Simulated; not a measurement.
**Molecular dynamics of C6H5Cl3Ge (part 1 of 2)**

C6H5Cl3Ge, SMILES [Cl][Ge]([Cl])([Cl])[c]1ccccc1, computed with RKS revPBE-d3bj/6-31G*.

The geometry comes from this level: PBE0-D4/def2-TZVP. Figures and captions count atoms from 1; the log counts them from 0 in places.

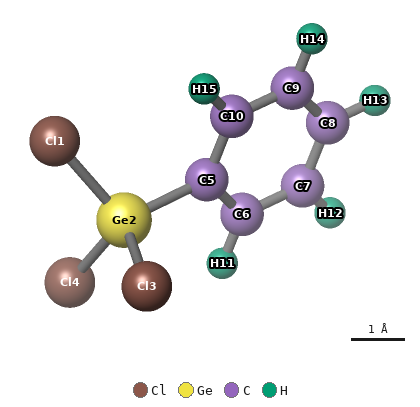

*The structure as given in the input (ball-and-stick view, seen at a tilt; atoms are numbered from 1 in the order of the input). Sticks mark near contacts.*

Input file
```yaml
crystal:
  periodic: [false, false, false]
  atoms:
    - {symbol: Cl, position_ang: [-1.463793, -3.209674, -1.358338]}
    - {symbol: Ge, position_ang: [0.366377, -2.138456, -1.108072]}
    - {symbol: Cl, position_ang: [1.671819, -3.402761, 0.015365]}
    - {symbol: Cl, position_ang: [1.265832, -1.872042, -3.026322]}
    - {symbol: C, position_ang: [0.065021, -0.447293, -0.245443]}
    - {symbol: C, position_ang: [0.909961, 0.625788, -0.509437]}
    - {symbol: C, position_ang: [0.707743, 1.835268, 0.136677]}
    - {symbol: C, position_ang: [-0.334133, 1.972884, 1.042145]}
    - {symbol: C, position_ang: [-1.178004, 0.903383, 1.303679]}
    - {symbol: C, position_ang: [-0.981176, -0.308747, 0.660894]}
    - {symbol: H, position_ang: [1.719352, 0.524342, -1.223934]}
    - {symbol: H, position_ang: [1.363647, 2.672742, -0.070335]}
    - {symbol: H, position_ang: [-0.491552, 2.920455, 1.544411]}
    - {symbol: H, position_ang: [-1.994375, 1.013244, 2.007878]}
    - {symbol: H, position_ang: [-1.648621, -1.139833, 0.860229]}
basis:
  gaussian: {orbitals: "6-31G*"}
hamiltonian: {xc: {name: revPBE}, dispersion: d3bj}
md: {timestep: 1 fs, n_steps: 50, ensemble: nvt_nose_hoover, temperature: 700, initial_velocities: maxwell_boltzmann, seed: 176}
```

Run as:
```bash
dft run in.yaml --threads 4 --pin off --events-out ev --progress --plain --max-ram 66560MiB --backend cuda --devices 0, --max-vram 37GiB
```

What the program printed
```
Functional definition: revPBE
  name "revPBE"
  cite "Zhang & Yang, Phys. Rev. Lett. 80, 890 (1998) doi:10.1103/PhysRevLett.80.890"
  cite "Perdew, Burke & Ernzerhof, Phys. Rev. Lett. 77, 3865 (1996) doi:10.1103/PhysRevLett.77.3865"
  parameter kappa = 1.245
  parameter beta = 0.06672455060314922
  exchange = pbe_x(kappa = kappa, mu = beta*pi^2/3)
  correlation = pbe_c(beta = beta)
2230 factors; their error is unknown
mean field evaluation 1: about -100361.7381 eV, gradient 6.2e1 eV
mean field evaluation 2: about -100342.8863 eV, gradient 1.1e2 eV
mean field evaluation 4: about -100371.3812 eV, gradient 5.7e0 eV
mean field evaluation 8: about -100371.4601 eV, gradient 3.3e-1 eV
mean field evaluation 16: about -100371.3225 eV, gradient 3.4e-3 eV
mean field -100371.32248902 eV, -3688.5780673455 hartree, gradient 1.5e-5 eV, S^2 0.000000; 0 other end points of the search recorded, 0 dependent functions left out
the calculation of the forces begins
reference -100371.32253789 eV, -3688.5780691416 hartree; 62, 62 occupied and 130, 130 virtual orbitals, 2230 factors
md step     0: t =     0.00 fs  T =   700.0 K  F+E_penalty+E_count = -100372.73128852 eV  E_kin = 1.176266 eV  conserved = -100371.55502253 eV  (32 SCF iters)
these checks for a lower state are left out or cut short: starts, cluster_reference, orbital_swaps, neighbouring_geometries, increment
2230 factors; their error is unknown
mean field -100371.24169528 eV, -3688.5750982304 hartree, gradient 1.4e-5 eV, S^2 0.000000; 0 other end points of the search recorded, 0 dependent functions left out
the calculation of the forces begins
reference -100371.24174407 eV, -3688.5751000236 hartree; 62, 62 occupied and 130, 130 virtual orbitals, 2230 factors
md step     1: t =     1.00 fs  T =   654.1 K  F+E_penalty+E_count = -100372.64992752 eV  E_kin = 1.099156 eV  conserved = -100371.55077357 eV  (33 SCF iters, 3 dispersion substeps)
[... from here on the SCF iterations and repeated set-up lines of each step are left out, up to the last step ...]
md step     2: t =     2.00 fs  T =   564.7 K  F+E_penalty+E_count = -100372.49133685 eV  E_kin = 0.948889 eV  conserved = -100371.54246620 eV  (33 SCF iters, 3 dispersion substeps)
md step     3: t =     3.00 fs  T =   495.0 K  F+E_penalty+E_count = -100372.37407281 eV  E_kin = 0.831792 eV  conserved = -100371.54234594 eV  (33 SCF iters, 3 dispersion substeps)
md step     4: t =     4.00 fs  T =   453.0 K  F+E_penalty+E_count = -100372.30683461 eV  E_kin = 0.761192 eV  conserved = -100371.54579710 eV  (33 SCF iters, 3 dispersion substeps)
md step     5: t =     5.00 fs  T =   414.1 K  F+E_penalty+E_count = -100372.24055546 eV  E_kin = 0.695774 eV  conserved = -100371.54506806 eV  (34 SCF iters, 3 dispersion substeps)
md step     6: t =     6.00 fs  T =   378.5 K  F+E_penalty+E_count = -100372.17821954 eV  E_kin = 0.636015 eV  conserved = -100371.54266610 eV  (34 SCF iters, 3 dispersion substeps)
md step     7: t =     7.00 fs  T =   364.9 K  F+E_penalty+E_count = -100372.15358879 eV  E_kin = 0.613158 eV  conserved = -100371.54111377 eV  (34 SCF iters, 3 dispersion substeps)
md step     8: t =     8.00 fs  T =   387.3 K  F+E_penalty+E_count = -100372.19108175 eV  E_kin = 0.650837 eV  conserved = -100371.54121268 eV  (34 SCF iters, 3 dispersion substeps)
md step     9: t =     9.00 fs  T =   442.3 K  F+E_penalty+E_count = -100372.28643746 eV  E_kin = 0.743155 eV  conserved = -100371.54462677 eV  (33 SCF iters, 3 dispersion substeps)
md step    10: t =    10.00 fs  T =   497.8 K  F+E_penalty+E_count = -100372.38476165 eV  E_kin = 0.836414 eV  conserved = -100371.55017662 eV  (33 SCF iters, 3 dispersion substeps)
md step    11: t =    11.00 fs  T =   509.4 K  F+E_penalty+E_count = -100372.40497129 eV  E_kin = 0.855968 eV  conserved = -100371.55140238 eV  (33 SCF iters, 3 dispersion substeps)
md step    12: t =    12.00 fs  T =   471.1 K  F+E_penalty+E_count = -100372.33367161 eV  E_kin = 0.791551 eV  conserved = -100371.54511993 eV  (33 SCF iters, 3 dispersion substeps)
md step    13: t =    13.00 fs  T =   430.2 K  F+E_penalty+E_count = -100372.26028140 eV  E_kin = 0.722877 eV  conserved = -100371.54100578 eV  (33 SCF iters, 3 dispersion substeps)
md step    14: t =    14.00 fs  T =   417.7 K  F+E_penalty+E_count = -100372.24267052 eV  E_kin = 0.701916 eV  conserved = -100371.54497820 eV  (33 SCF iters, 3 dispersion substeps)
md step    15: t =    15.00 fs  T =   408.3 K  F+E_penalty+E_count = -100372.22896628 eV  E_kin = 0.686109 eV  conserved = -100371.54774366 eV  (33 SCF iters, 3 dispersion substeps)
md step    16: t =    16.00 fs  T =   377.3 K  F+E_penalty+E_count = -100372.17448717 eV  E_kin = 0.634033 eV  conserved = -100371.54602737 eV  (33 SCF iters, 3 dispersion substeps)
md step    17: t =    17.00 fs  T =   334.8 K  F+E_penalty+E_count = -100372.09936934 eV  E_kin = 0.562624 eV  conserved = -100371.54299624 eV  (34 SCF iters, 3 dispersion substeps)
md step    18: t =    18.00 fs  T =   307.5 K  F+E_penalty+E_count = -100372.05014520 eV  E_kin = 0.516716 eV  conserved = -100371.54034974 eV  (34 SCF iters, 3 dispersion substeps)
md step    19: t =    19.00 fs  T =   318.5 K  F+E_penalty+E_count = -100372.06767483 eV  E_kin = 0.535280 eV  conserved = -100371.54002705 eV  (56 SCF iters, 3 dispersion substeps)
md step    20: t =    20.00 fs  T =   368.4 K  F+E_penalty+E_count = -100372.15448855 eV  E_kin = 0.618985 eV  conserved = -100371.54398175 eV  (34 SCF iters, 3 dispersion substeps)
md step    21: t =    21.00 fs  T =   424.0 K  F+E_penalty+E_count = -100372.25175316 eV  E_kin = 0.712476 eV  conserved = -100371.54879572 eV  (34 SCF iters, 3 dispersion substeps)
md step    22: t =    22.00 fs  T =   449.8 K  F+E_penalty+E_count = -100372.29295913 eV  E_kin = 0.755894 eV  conserved = -100371.54779150 eV  (33 SCF iters, 3 dispersion substeps)
md step    23: t =    23.00 fs  T =   455.5 K  F+E_penalty+E_count = -100372.29580372 eV  E_kin = 0.765488 eV  conserved = -100371.54235081 eV  (33 SCF iters, 3 dispersion substeps)
md step    24: t =    24.00 fs  T =   479.3 K  F+E_penalty+E_count = -100372.33491715 eV  E_kin = 0.805350 eV  conserved = -100371.54301172 eV  (33 SCF iters, 3 dispersion substeps)
md step    25: t =    25.00 fs  T =   517.2 K  F+E_penalty+E_count = -100372.40262539 eV  E_kin = 0.869077 eV  conserved = -100371.54855020 eV  (33 SCF iters, 3 dispersion substeps)
md step    26: t =    26.00 fs  T =   528.4 K  F+E_penalty+E_count = -100372.42123817 eV  E_kin = 0.887844 eV  conserved = -100371.55008057 eV  (33 SCF iters, 3 dispersion substeps)
md step    27: t =    27.00 fs  T =   496.1 K  F+E_penalty+E_count = -100372.36299034 eV  E_kin = 0.833695 eV  conserved = -100371.54767829 eV  (33 SCF iters, 3 dispersion substeps)
md step    28: t =    28.00 fs  T =   439.4 K  F+E_penalty+E_count = -100372.26241050 eV  E_kin = 0.738292 eV  conserved = -100371.54410133 eV  (33 SCF iters, 3 dispersion substeps)
md step    29: t =    29.00 fs  T =   391.1 K  F+E_penalty+E_count = -100372.17666734 eV  E_kin = 0.657128 eV  conserved = -100371.54099741 eV  (34 SCF iters, 3 dispersion substeps)
md step    30: t =    30.00 fs  T =   377.5 K  F+E_penalty+E_count = -100372.15290188 eV  E_kin = 0.634341 eV  conserved = -100371.54144483 eV  (34 SCF iters, 3 dispersion substeps)
md step    31: t =    31.00 fs  T =   393.2 K  F+E_penalty+E_count = -100372.18282819 eV  E_kin = 0.660802 eV  conserved = -100371.54640356 eV  (34 SCF iters, 3 dispersion substeps)
md step    32: t =    32.00 fs  T =   400.1 K  F+E_penalty+E_count = -100372.19611379 eV  E_kin = 0.672388 eV  conserved = -100371.54970274 eV  (34 SCF iters, 3 dispersion substeps)
md step    33: t =    33.00 fs  T =   376.2 K  F+E_penalty+E_count = -100372.15030678 eV  E_kin = 0.632140 eV  conserved = -100371.54576894 eV  (33 SCF iters, 3 dispersion substeps)
md step    34: t =    34.00 fs  T =   350.5 K  F+E_penalty+E_count = -100372.10147294 eV  E_kin = 0.588949 eV  conserved = -100371.54170904 eV  (33 SCF iters, 3 dispersion substeps)
md step    35: t =    35.00 fs  T =   351.1 K  F+E_penalty+E_count = -100372.10427429 eV  E_kin = 0.589920 eV  conserved = -100371.54512969 eV  (33 SCF iters, 3 dispersion substeps)
md step    36: t =    36.00 fs  T =   355.4 K  F+E_penalty+E_count = -100372.11322658 eV  E_kin = 0.597264 eV  conserved = -100371.54840421 eV  (33 SCF iters, 3 dispersion substeps)
md step    37: t =    37.00 fs  T =   335.3 K  F+E_penalty+E_count = -100372.07644915 eV  E_kin = 0.563375 eV  conserved = -100371.54720614 eV  (33 SCF iters, 3 dispersion substeps)
md step    38: t =    38.00 fs  T =   295.1 K  F+E_penalty+E_count = -100372.00458051 eV  E_kin = 0.495811 eV  conserved = -100371.54450446 eV  (33 SCF iters, 3 dispersion substeps)
md step    39: t =    39.00 fs  T =   257.9 K  F+E_penalty+E_count = -100371.93791046 eV  E_kin = 0.433333 eV  conserved = -100371.54177563 eV  (33 SCF iters, 3 dispersion substeps)
md step    40: t =    40.00 fs  T =   248.1 K  F+E_penalty+E_count = -100371.91875987 eV  E_kin = 0.416971 eV  conserved = -100371.54038372 eV  (33 SCF iters, 3 dispersion substeps)
md step    41: t =    41.00 fs  T =   274.9 K  F+E_penalty+E_count = -100371.96505968 eV  E_kin = 0.461935 eV  conserved = -100371.54322547 eV  (33 SCF iters, 3 dispersion substeps)
md step    42: t =    42.00 fs  T =   313.6 K  F+E_penalty+E_count = -100372.03329755 eV  E_kin = 0.526919 eV  conserved = -100371.54823830 eV  (34 SCF iters, 3 dispersion substeps)
md step    43: t =    43.00 fs  T =   327.1 K  F+E_penalty+E_count = -100372.05381813 eV  E_kin = 0.549605 eV  conserved = -100371.54805352 eV  (34 SCF iters, 3 dispersion substeps)
md step    44: t =    44.00 fs  T =   318.1 K  F+E_penalty+E_count = -100372.03137117 eV  E_kin = 0.534525 eV  conserved = -100371.54274354 eV  (34 SCF iters, 3 dispersion substeps)
md step    45: t =    45.00 fs  T =   323.7 K  F+E_penalty+E_count = -100372.03812989 eV  E_kin = 0.544021 eV  conserved = -100371.54211814 eV  (34 SCF iters, 3 dispersion substeps)
md step    46: t =    46.00 fs  T =   350.0 K  F+E_penalty+E_count = -100372.08397113 eV  E_kin = 0.588058 eV  conserved = -100371.54620636 eV  (34 SCF iters, 3 dispersion substeps)
md step    47: t =    47.00 fs  T =   366.8 K  F+E_penalty+E_count = -100372.11104987 eV  E_kin = 0.616317 eV  conserved = -100371.54752317 eV  (34 SCF iters, 3 dispersion substeps)
md step    48: t =    48.00 fs  T =   358.6 K  F+E_penalty+E_count = -100372.09320403 eV  E_kin = 0.602526 eV  conserved = -100371.54606046 eV  (34 SCF iters, 3 dispersion substeps)
md step    49: t =    49.00 fs  T =   334.6 K  F+E_penalty+E_count = -100372.04830504 eV  E_kin = 0.562266 eV  conserved = -100371.54396226 eV  (33 SCF iters, 3 dispersion substeps)
these checks for a lower state are left out or cut short: starts, cluster_reference, orbital_swaps, neighbouring_geometries, increment
2230 factors; their error is unknown
mean field -100370.65067868 eV, -3688.5533787710 hartree, gradient 1.8e-5 eV, S^2 0.000000; 0 other end points of the search recorded, 0 dependent functions left out
the calculation of the forces begins
reference -100370.65072853 eV, -3688.5533806027 hartree; 62, 62 occupied and 130, 130 virtual orbitals, 2230 factors
2230 factors; their error is unknown
mean field evaluation 416: about -100370.7913 eV, gradient 1.7e-1 eV
mean field -100370.65067868 eV, -3688.5533787710 hartree, gradient 1.9e-5 eV, S^2 0.000000; 1 other end points of the search recorded, 0 dependent functions left out
the calculation of the forces begins
reference -100370.65072853 eV, -3688.5533806027 hartree; 62, 62 occupied and 130, 130 virtual orbitals, 2230 factors
md step    50: t =    50.00 fs  T =   314.4 K  F+E_penalty+E_count = -100372.00956362 eV  E_kin = 0.528317 eV  conserved = -100371.54161178 eV  (57 SCF iters, 3 dispersion substeps)
```

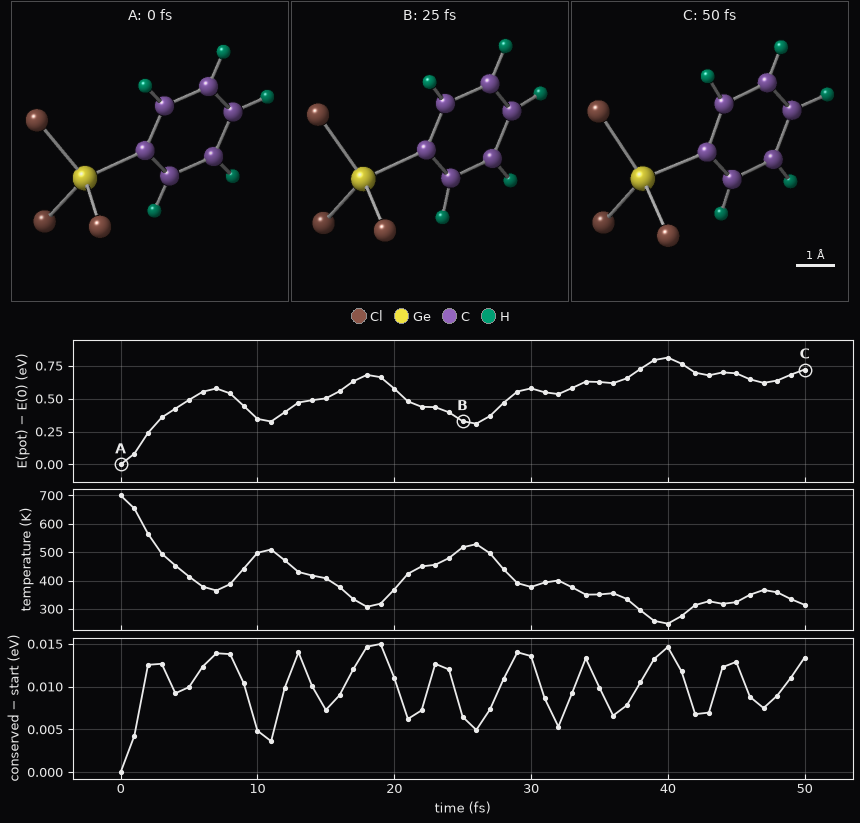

*Frames of the molecular dynamics (ball-and-stick, seen at a tilt) above the curves, on which the letters mark them.*

The trajectory kept here has 51 frames over 50 fs. The temperature starts at 700 K, ranges from 248 to 700 K and averages 361 K over the second half. The potential energy ends 0.722 eV above its first value. The conserved quantity stays within 0.015 eV. After an unweighted best fit of the last frame on the first, the root-mean-square displacement is 0.18 Å, and Cl3 has moved furthest (0.37 Å).

```
Total energy: -100372.00961347 eV, -3688.6033187033 hartree
Atom 0 at    -1.696805    -3.081551    -1.364924 Å, force     0.892460    -0.076190    -0.037648 eV/Å
Atom 1 at     0.350264    -2.213472    -1.142706 Å, force     0.464957    -0.095705     0.601495 eV/Å
Atom 2 at     1.926760    -3.296892     0.107965 Å, force    -0.863936     0.054063    -0.776868 eV/Å
Atom 3 at     1.301521    -1.833142    -3.116988 Å, force    -0.419807    -0.233349     0.608734 eV/Å
Atom 4 at     0.100340    -0.588130    -0.098914 Å, force    -0.798751    -0.243805    -0.227710 eV/Å
Atom 5 at     1.002890     0.458495    -0.332067 Å, force    -0.400284     1.350703     0.071628 eV/Å
Atom 6 at     0.778024     1.754337     0.154083 Å, force    -1.629212     0.401047     1.270591 eV/Å
Atom 7 at    -0.387145     2.047424     0.943822 Å, force    -0.265243    -1.342232     0.552757 eV/Å
Atom 8 at    -1.300219     0.943303     1.236280 Å, force     2.354324    -0.122834    -1.342999 eV/Å
Atom 9 at    -1.057999    -0.390365     0.701745 Å, force    -1.305004     1.388913     0.976262 eV/Å
Atom 10 at     1.839048     0.495235    -1.003773 Å, force     0.630017    -1.161768    -0.547339 eV/Å
Atom 11 at     1.489977     2.541687    -0.089174 Å, force     0.097444     0.151226    -0.001580 eV/Å
Atom 12 at    -0.550652     3.052250     1.437474 Å, force     0.110779    -0.937449    -0.721178 eV/Å
Atom 13 at    -2.148461     1.082085     1.876749 Å, force    -0.648379     0.232029     0.401576 eV/Å
Atom 14 at    -1.909059    -1.127791     0.977138 Å, force     1.780635     0.635352    -0.827719 eV/Å
Dipole moment:    -0.214029     0.726507     0.296910 e Å
```

Trajectory as extended XYZ (Å, eV, eV/Å), 14 of the 51 frames kept, from step=0 to step=50
```
15
Properties=species:S:1:pos:R:3:forces:R:3 step=0 time_fs=0.0 energy=-100372.73129 temperature=700.0
Cl   -1.4638   -3.2097   -1.3583   -0.6089  -0.3411  -0.0834
Ge    0.3664   -2.1385   -1.1081   -0.0737   0.3531   0.1609
Cl    1.6718   -3.4028    0.0154    0.4482  -0.4204   0.3963
Cl    1.2658   -1.8720   -3.0263    0.2896   0.0985  -0.6324
C     0.0650   -0.4473   -0.2454    0.0766  -0.4833  -0.2624
C     0.9100    0.6258   -0.5094    0.4814  -0.0536  -0.4152
C     0.7077    1.8353    0.1367    0.3202   0.4176  -0.0912
C    -0.3341    1.9729    1.0421   -0.0803   0.4969   0.2667
C    -1.1780    0.9034    1.3037   -0.3965   0.0628   0.3526
C    -0.9812   -0.3087    0.6609   -0.3939  -0.4849   0.1262
H     1.7194    0.5243   -1.2239    0.2721  -0.0331  -0.2370
H     1.3636    2.6727   -0.0703    0.2399   0.2947  -0.0816
H    -0.4916    2.9205    1.5444   -0.0562   0.3407   0.1814
H    -1.9944    1.0132    2.0079   -0.2961   0.0300   0.2500
H    -1.6486   -1.1398    0.8602   -0.2227  -0.2781   0.0690
```

Cost: the run behind this (15 atoms in its input) took 1.8 min on one NVIDIA H100 GPU, with 4 threads of AMD EPYC 7R13. The host and GPU were shared, and the program was a development build.
